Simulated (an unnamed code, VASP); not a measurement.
# Hf (Hafnium): VASP beside the unnamed code

Aim: how closely do two programs agree when they are given the same cell, functional and k mesh? The cell comes out of the VASP series on this material, whose earlier steps may have relaxed, scaled or displaced it; both programs get it as it stands.

Program: the unnamed code. Level of theory: plane waves, with VASP 6.6.1 beside it; band structure at PBE. Results are calculated unless marked as measured.

### 1. Starting point

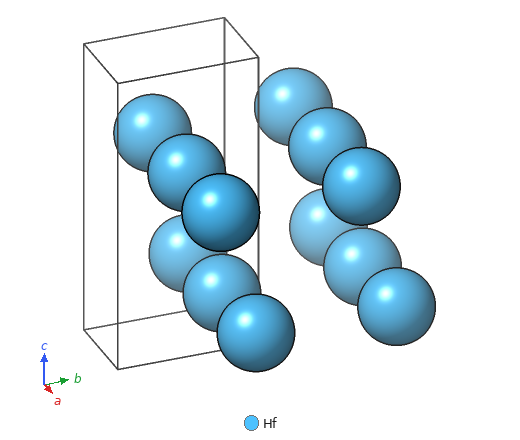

Start, viewed slightly off an axis; hafnium blue. 3×2×1 cells are drawn.

Coordinates:

```
Hf
1.0
     3.19670    0.00000    0.00000
    -1.59835    2.76842    0.00000
     0.00000    0.00000    5.05780
Hf
2
Direct
  0.32332 0.66150 0.25114
  0.66564 0.32858 0.74986
```

### 2. VASP: band structure, PBE

The same path points are solved in both programs, so levels can be compared one by one.

Lines of VASP's logs that name or quote its potential files are left out.

Input file INCAR:

```
SYSTEM = Hf
PREC = Accurate
ENCUT = 400
EDIFF = 1E-06
NELM = 100
ISMEAR = -1
SIGMA = 0.05
LREAL = .FALSE.
ALGO = Normal
GGA = PE
NBANDS = 22
LASPH = .TRUE.
LORBIT = 11
LWAVE = .FALSE.
LCHARG = .FALSE.
KPAR = 2
```

Input file POSCAR:

```
Hf
1.0
    3.1967000000      0.0000000000      0.0000000000
   -1.5983500000      2.7684234083      0.0000000000
    0.0000000000      0.0000000000      5.0578000000
Hf
2
Direct
    0.3233200000      0.6615030000      0.2511400000
    0.6656410000      0.3285800000      0.7498580000
```

Input file KPOINTS:

```
Automatic mesh
0
Gamma
14 14 8
0 0 0
```

Input file KPOINTS_OPT:

```
Line mode
16
Line-mode
Reciprocal
  0.00000000   0.00000000   0.00000000 GAMMA
  0.50000000   0.00000000   0.00000000 M

  0.50000000   0.00000000   0.00000000 M
  0.33333333   0.33333333   0.00000000 K

  0.33333333   0.33333333   0.00000000 K
  0.00000000   0.00000000   0.00000000 GAMMA

  0.00000000   0.00000000   0.00000000 GAMMA
  0.00000000   0.00000000   0.50000000 A

  0.00000000   0.00000000   0.50000000 A
  0.50000000   0.00000000   0.50000000 L

  0.50000000   0.00000000   0.50000000 L
  0.33333333   0.33333333   0.50000000 H

  0.33333333   0.33333333   0.50000000 H
  0.00000000   0.00000000   0.50000000 A

  0.50000000   0.00000000   0.50000000 L
  0.50000000   0.00000000   0.00000000 M

  0.33333333   0.33333333   0.00000000 K
  0.33333333   0.33333333   0.50000000 H
```

PAW data sets: Hf_pv (PBE family, release 64).

Launch:

```bash
> mpirun -np 2 vasp_std
```

Numbers of over 12 decimals in the logs are rounded to 6 here.

What it wrote:

```text
[banner, memory and clock lines left out]
running    2 mpi-ranks, on    1 nodes
 distrk:  each k-point on    1 cores,    2 groups
 distr:  one band on    1 cores,    1 groups

 POSCAR found type information on POSCAR Hf
 POSCAR found :  1 types and       2 ions
 LDA part: xc-table for (Slater+PW92), standard interpolation
 POSCAR, INCAR and KPOINTS ok, starting setup
 FFT: planning ... GRIDC
 FFT: planning ... GRID_SOFT
 FFT: planning ... GRID
 WAVECAR not read
 entering main loop
       N       E                     dE             d eps       ncg     rms          rms(c)
DAV:   1     0.544700602338E+02    0.54470E+02   -0.92450E+03 35104   0.708E+02
DAV:   2    -0.184478876974E+02   -0.72918E+02   -0.70027E+02 41730   0.200E+02
DAV:   3    -0.205563116325E+02   -0.21084E+01   -0.20966E+01 43516   0.238E+01
DAV:   4    -0.205695854356E+02   -0.13274E-01   -0.13272E-01 41412   0.229E+00
DAV:   5    -0.205697025061E+02   -0.11707E-03   -0.11707E-03 44314   0.190E-01    0.649E+01
DAV:   6    -0.200459746033E+02    0.52373E+00   -0.36974E-01 41434   0.348E+00    0.385E+01
DAV:   7    -0.198638270423E+02    0.18215E+00   -0.66838E-01 42826   0.441E+00    0.187E+00
DAV:   8    -0.198543485127E+02    0.94785E-02   -0.52960E-02 40342   0.118E+00    0.141E-01
DAV:   9    -0.198545666132E+02   -0.21810E-03   -0.21538E-03 43286   0.248E-01    0.128E-01
DAV:  10    -0.198545466676E+02    0.19946E-04   -0.84635E-05 40692   0.516E-02    0.937E-02
DAV:  11    -0.198545491310E+02   -0.24634E-05   -0.56286E-06 43300   0.139E-02    0.175E-02
DAV:  12    -0.198545494284E+02   -0.29744E-06   -0.34445E-07 28746   0.347E-03
   1 F= -.19854549E+02 E0= -.19849075E+02  d E =-.109496E-01
 Start KPOINTS_OPT (optional k-point list driver)
k-point batch [1-144\144]
       N       E                     dE             ncg
DAV:   1    -0.102604045062E+05   -0.10387E+06     6384
DAV:   2    -0.210953252535E+05   -0.10835E+05     7722
DAV:   3    -0.214273108834E+05   -0.33199E+03     7950
DAV:   4    -0.214297785483E+05   -0.24677E+01     7702
DAV:   5    -0.214298030681E+05   -0.24520E-01     7916
DAV:   6    -0.214298034083E+05   -0.34023E-03     7680
DAV:   7    -0.214298034125E+05   -0.41893E-05     6560
DAV:   8    -0.214298034129E+05   -0.40377E-06     5134
```

Parts of OUTCAR (step 2):

```text
ion  position               nearest neighbor table
   1  0.323  0.662  0.251-   2 3.11   2 3.12   2 3.13   2 3.14   2 3.14   2 3.15
   2  0.666  0.329  0.750-   1 3.11   1 3.12   1 3.13   1 3.14   1 3.14   1 3.15

  LATTYP: Found a hexagonal cell.
 ALAT       =     3.1967000000
 C/A-ratio  =     1.5821941377

 Subroutine GETGRP returns: Found  2 space group operations
 (whereof  1 operations were pure point group operations)

The static configuration has the point symmetry C_1 .
 The point group associated with its full space group is S_2 .

 Found    788 irreducible k-points:

   k-points           NKPTS =    788   k-points in BZ     NKDIM =    788   number of bands    NBANDS=     22

   dimension x,y,z NGX =    24 NGY =   24 NGZ =   36
   dimension x,y,z NGXF=    48 NGYF=   48 NGZF=   72

   ENCUT  =  400.0 eV  29.40 Ry    5.42 a.u.   5.21  5.21  8.25*2*pi/ulx,y,z

   NELECT =      20.0000    total number of electrons

 k-points in reciprocal lattice and weights: Automatic mesh
   0.00000000  0.00000000  0.00000000       0.001
   0.07142857 -0.00000000  0.00000000       0.001
   0.00000000  0.07142857  0.00000000       0.001
  -0.07142857  0.07142857  0.00000000       0.001
   0.14285714 -0.00000000  0.00000000       0.001
   0.00000000  0.14285714  0.00000000       0.001
  -0.14285714  0.14285714  0.00000000       0.001
   0.21428571 -0.00000000  0.00000000       0.001
   0.00000000  0.21428571  0.00000000       0.001
[...]
-0.28571429 -0.35714286  0.50000000       0.001
   0.35714286  0.35714286  0.50000000       0.001

 average (electrostatic) potential at core
       1 -37.3905       2 -37.3905

 E-fermi :   4.9174

 k-point     1 :       0.0000    0.0000    0.0000
  band No.  band energies     occupation
    ...
      4     -25.2930      2.00000
      5     -25.2905      2.00000
      6     -25.2835      2.00000
      7      -2.4637      2.00000
      8       1.2089      2.00000
      9       5.5559      0.00001
     10       6.0801      0.00000
     11       6.1163      0.00000
     12       6.3660      0.00000
     13       6.8923      0.00000
    ...

 k-point     2 :       0.0714   -0.0000    0.0000
  band No.  band energies     occupation
    ...
      4     -25.3141      2.00000
      5     -25.2993      2.00000
      6     -25.2935      2.00000
      7      -2.3090      2.00000
      8       1.3627      2.00000
      9       5.3556      0.00031
     10       5.6800      0.00000
     11       6.2593      0.00000
     12       6.6288      0.00000
     13       6.8268      0.00000
    ...

 k-point     3 :       0.0000    0.0714    0.0000
  band No.  band energies     occupation
    ...
      4     -25.3174      2.00000
      5     -25.2990      2.00000
      6     -25.2902      2.00000
      7      -2.3092      2.00000
      8       1.3617      2.00000
      9       5.3501      0.00035
     10       5.6922      0.00000
     11       6.2432      0.00000
     12       6.6611      0.00000
     13       6.7644      0.00000
    ...

  Total        0.0813398      0.0731461      0.0199813      0.0749044     -0.0001483     -0.0021740
  in kB        2.9115055      2.6182175      0.7152181      2.6811561     -0.0053074     -0.0778162
  external PRESSURE =       2.0816471 kB  Pullay stress =       0.0000000 kB

  energy-cutoff  :      400.00
  volume of cell :       44.76
      direct lattice vectors                 reciprocal lattice vectors
     3.196700000  0.000000000  0.000000000     0.312822598  0.180608211  0.000000000
    -1.598350000  2.768423408  0.000000000     0.000000000  0.361216423  0.000000000
     0.000000000  0.000000000  5.057800000     0.000000000  0.000000000  0.197714421

 POSITION                                       TOTAL-FORCE (eV/Angst)
 -----------------------------------------------------------------------------------
     -0.02376      1.83132      1.27022         0.062345      0.003023     -0.019320
      1.60267      0.90965      3.79263        -0.062345     -0.003023      0.019320
 -----------------------------------------------------------------------------------
    total drift:                                0.000000      0.000001     -0.000005

  FREE ENERGIE OF THE ION-ELECTRON SYSTEM (eV)
  ---------------------------------------------------
  free  energy   TOTEN  =       -19.8545494284 eV

  energy  without entropy=      -19.8435997886  energy(sigma->0) =      -19.84907461

 total charge
# of ion       s       p       d       tot
------------------------------------------
    1        0.394   6.385   1.547   8.325
    2        0.394   6.385   1.547   8.325
--------------------------------------------------
tot          0.787  12.770   3.093  16.650

[... 3 further parts left out ...]
```

The run ends at a pressure of 0.21 GPa, with forces up to 0.065 eV/Å.

### 3. The unnamed code: band structure, PBE

The unnamed code runs on its default PAW (the set named soft_2) files.

The same cell, functional, mesh and smearing now go to the unnamed code, which takes its cutoff from its data sets.

Input file input.yaml:

```yaml
crystal:
  lattice:
    - [3.1967, 0.0, 0.0]
    - [-1.59835, 2.7684234083, 0.0]
    - [0.0, 0.0, 5.0578]
  atoms:
    - { symbol: Hf, position: [0.32332, 0.661503, 0.25114] }
    - { symbol: Hf, position: [0.665641, 0.32858, 0.749858] }
hamiltonian:
  xc: pbe
  pseudopotentials: { kind: paw }
kpoints:
  mp_grid: { grid: [14, 14, 8] }
  band_path:
    path:
      - [0.0, 0.0, 0.0]
      - [0.13333, 0.0, 0.0]
      - [0.3, 0.0, 0.0]
      - [0.46667, 0.0, 0.0]
      - [0.46667, 0.06667, 0.0]
      - [0.41111, 0.17778, 0.0]
      - [0.35556, 0.28889, 0.0]
      - [0.28889, 0.28889, 0.0]
      - [0.17778, 0.17778, 0.0]
      - [0.06667, 0.06667, 0.0]
      - [0.0, 0.0, 0.03333]
      - [0.0, 0.0, 0.2]
      - [0.0, 0.0, 0.36667]
      - [0.0, 0.0, 0.5]
      - [0.16667, 0.0, 0.5]
      - [0.3, 0.0, 0.5]
      - [0.46667, 0.0, 0.5]
      - [0.46667, 0.06667, 0.5]
      - [0.41111, 0.17778, 0.5]
      - [0.35556, 0.28889, 0.5]
      - [0.28889, 0.28889, 0.5]
      - [0.17778, 0.17778, 0.5]
      - [0.06667, 0.06667, 0.5]
      - [0.5, 0.0, 0.46667]
      - [0.5, 0.0, 0.3]
      - [0.5, 0.0, 0.13333]
      - [0.33333, 0.33333, 0.0]
      - [0.33333, 0.33333, 0.16667]
      - [0.33333, 0.33333, 0.33333]
      - [0.33333, 0.33333, 0.5]
    npoints: 1
scf:
  occupations: { method: fermi_dirac, width: 0.05 }
  n_extra_bands: 7
output:
  forces: true
  stress: true
  eigenvalues: true
  write_density: true
  write_potential: true
  elf: true
  volumetric_format: npy
```

Launch:

```bash
> dft run input.yaml --threads 2 --pin off --max-ram 4608MiB --backend cpu --events-out ev --progress --plain --runs-dir out
```

What it wrote:

```text
scf.n_extra_bands = 7 over 26 filled bands (N_el = 52.0): the run solves 33 bands
Engine: dft, aarch64-unknown-linux-gnu
Pseudopotentials: kind: paw
Pseudopotential: Hf, paw, valence charge 26, recommended cutoff 420 eV (normal), Hf.paw
Functional definition: PBE
  parameter kappa = 0.804
  parameter beta = 0.066725
  exchange = pbe_x(kappa = kappa, mu = beta*pi^2/3)
  correlation = pbe_c(beta = beta)
Crystal: 2 atoms, lattice volume = 44.761 Å³
Basis set: ecut = 420 eV, 881 PW (Γ), exchange–correlation on 48×48×72 points (8 copies of the dense FFT grid, shifted against one another)
Bands: 33, of which v1, the nominal top of the filled ones, is band 26 counted from 1 (25 counted from 0)
Symmetry: 2 space group operations
Space group: P-1 (ITA 2), of the structure as read, at distance tolerance 3.6e-5 Å
k-points: 788 of 1568
Non-local potential: Hf, projectors of the file, l = 0: 3, l = 1: 2, l = 2: 2, l = 3: 3
PAW form: soft (Blöchl's): semilocal exchange-correlation on the pseudo side does not see the compensation charge
PAW one-centre angular grid: Hf, 590 points (default); XC on 64 Gauss nodes
Initial density: superposition of atomic densities (neutral atoms: chi_scale 0, normalization atom), corrected by the library's trained network
Initial wavefunctions: pseudopotential atomic-orbital guess
Functional: x = pbe(κ = 0.804, μ = 0.219515), c = pbe(β = 0.066725)
SCF iter   1: F=—  HF=-31442.729426 eV  |F-HF|=—  |Δ(HF+E_count)|=         —  Δρ=3.10e-3  dr2=2.20e-3  ethr=1.77e-3  ⟨swp⟩=4.8  Hψ=86855  notcnv=0  defer=71
preconditioner: auto → Kerker (q_TF=auto, 2.797 Å⁻¹)  [metal: Δε(μ)=0.021 eV  Ē_g=18.060 eV  σ=0.050 eV  W_gap=0.10  n_scr=22 (ndim 8)  ℏωp=38.5 eV  f_vac=0.000  D(μ)=1.23/eV (n_scr^D=2)]
SCF iter   2: F=—  HF=-31442.729678 eV  |F-HF|=—  |Δ(HF+E_count)|=   2.51e-4  Δρ=1.95e-3  dr2=9.61e-4  ethr=4.24e-6  ⟨swp⟩=2.1  Hψ=39063  notcnv=0  defer=153
SCF iter   3: F=—  HF=-31442.729875 eV  |F-HF|=—  |Δ(HF+E_count)|=   1.97e-4  Δρ=3.19e-4  dr2=4.14e-5  ethr=1.85e-6  ⟨swp⟩=3.0  Hψ=46063  notcnv=0  defer=153
SCF iter   4: F=—  HF=-31442.729873 eV  |F-HF|=—  |Δ(HF+E_count)|=   2.11e-6  Δρ=1.79e-4  dr2=8.54e-6  ethr=7.96e-8  ⟨swp⟩=2.0  Hψ=45906  notcnv=0  defer=153
SCF iter   5: F=—  HF=-31442.729870 eV  |F-HF|=—  |Δ(HF+E_count)|=   2.34e-6  Δρ=5.40e-5  dr2=7.58e-7  ethr=1.64e-8  ⟨swp⟩=2.0  Hψ=39489  notcnv=0  defer=153
SCF iter   6: F=-31442.729871 eV  HF=-31442.729871 eV  |F-HF|=3.18e-9  |Δ(HF+E_count)|=   3.83e-7  Δρ=1.32e-5  dr2=4.43e-8  ethr=1.92e-10  ⟨swp⟩=9.9  Hψ=203980  notcnv=0
SCF 1 converged in 6 iterations: F = -31442.729871 eV  dr2 = 4.43e-8
  greatest PAW one-centre occupation: 0.998 electrons in one spin orbital (limit 2), on the Hf atom at site 1 (counted from 0), in its partial waves of l = 0
NSCF: frozen V_eff on 30 k-points
SCF converged after 6 iterations
Free energy (F): -31442.729871 eV
Harris-Foulkes:  -31442.729871 eV  (|F-HF|=3.18e-9)
Internal energy: -31442.718911 eV  (E = F + TS)
E sigma→0 (E₀):  -31442.724391 eV
Entropy (-TS):   -0.010960 eV (-5.480 meV/atom)
Fermi energy:    19.898334 eV
--- Per-component energies (eV) ---
  E_band       = 72.001093
  E_kinetic    = 848.472864
  E_local      = -10144.829235  (includes V_loc(G=0)·N_el)
  E_nonlocal   = -2488.676029
  E_hartree    = 4772.927254
  E_xc         = -600.336677
  E_vxc        = -532.529420  (∫ρ·V_xc dr)
  E_paw        = -13855.665402  (= ΣΔE_a)
  E_vpaw       = 2843.720786  (= ΣTr[D̂ρ^β])
  E_aug_tail   = -0.000002  (compensation charges beyond the density's cutoff)
  E_ewald      = -9974.611683
  E_smearing   = -0.010960  (= −TS)
  E_closure    = -0.000000  (closes the sum)
  Σ components = -31442.729871   (vs F -31442.729871, Δ=0.00e0)
--- Forces (eV/Å), atoms counted from 1 ---
  atom   1  Hf     0.06188936     0.00308015    -0.02047741
  atom   2  Hf    -0.06188936    -0.00308015     0.02047741
  max |Σ_I F_I| component: 0.00e0 eV/Å
--- Stress (GPa, compression-positive) ---
        0.761657       0.272082      -0.007802
        0.272082       0.732076      -0.000524
       -0.007802      -0.000524       0.638193
  P = ⅓ Tr σ = 0.7106 GPa (7.106 kbar)
--- Band table (eV; the first three rows and the last of 788) ---
  k-point 0: bands = [... 22 lower, 12.5209, 16.1857, 20.5296, 21.0524, 21.0889, 21.3420, 21.8660, 21.9250, ... 3 higher]
  k-point 1: bands = [... 22 lower, 12.6647, 16.1098, 20.3287, 20.9730, 21.0040, 21.2170, 21.7458, 21.8056, ... 3 higher]
  k-point 2: bands = [... 22 lower, 13.0808, 15.8245, 19.9753, 20.8627, 20.8778, 20.8817, 21.4662, 21.5234, ... 3 higher]
  k-point 787: bands = [... 22 lower, 16.5043, 16.5072, 18.8831, 18.9029, 21.0723, 21.0821, 22.5218, 22.5597, ... 3 higher]
```

The job ended after 36 s (2 threads of Arm Neoverse V1, shared host; peak memory 0.95 GiB).

### 4. Differences

Known differences besides the PAW data sets themselves: the data sets hold 52 valence electrons in the unnamed code (default PAW (the set named soft_2) files) and 20 in VASP; the cutoff is 420 eV in the unnamed code and 400 eV in VASP. Total energies have different zeros and are not compared.

Both answers:

| quantity | unnamed code | VASP | difference |
| --- | --- | --- | --- |
| pressure (GPa) | 0.71 | 0.21 | +0.50 |

Forces (eV/Å; atoms numbered as in POSCAR):

| atom | unnamed code x, y, z | VASP x, y, z |
| --- | --- | --- |
| Hf1 | 0.062, 0.003, -0.020 | 0.062, 0.003, -0.019 |
| Hf2 | -0.062, -0.003, 0.020 | -0.062, -0.003, 0.019 |

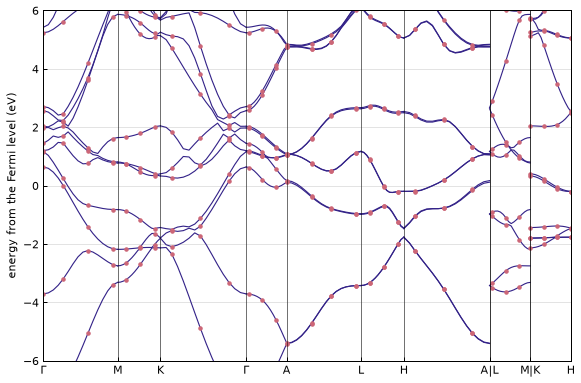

Bands from VASP (lines) and levels from the unnamed code (dots). Dots without a line are higher empty bands that the VASP plot leaves out.

The forces differ by 0.7 meV/Å r.m.s., which is 1.9 % of the r.m.s. force of 0.04 eV/Å (both taken over all components). Levels from 3 eV below to 2 eV above the Fermi level differ by 5 meV r.m.s. and 12 meV at most; each VASP level is matched to the nearest of the unnamed code, which flatters the figure a little.

### 5. Summary of results

* r.m.s. difference of levels near the Fermi level (band structure, PBE): 5.4 meV
* difference in pressure (band structure, PBE): 0.50 GPa

In words: The difference in pressure is 0.50 GPa (band structure, PBE), within the 1 GPa picked in this series as the mark of a large difference. How closely two codes agree says nothing of how well the functional describes the real material.

[Lines on the potential files, build, host, timing and source positions are cut from VASP's logs without a mark.]

[Logs are printed without paths, hosts, clocks, repeated set-up lines and the standing remarks that a program may print on its own settings, such as how far it seeks lower states.]

[Hosts, paths, dates, database ids (printed as entryN), source tags and the programs' standing remarks are cut or masked in the printed files.]
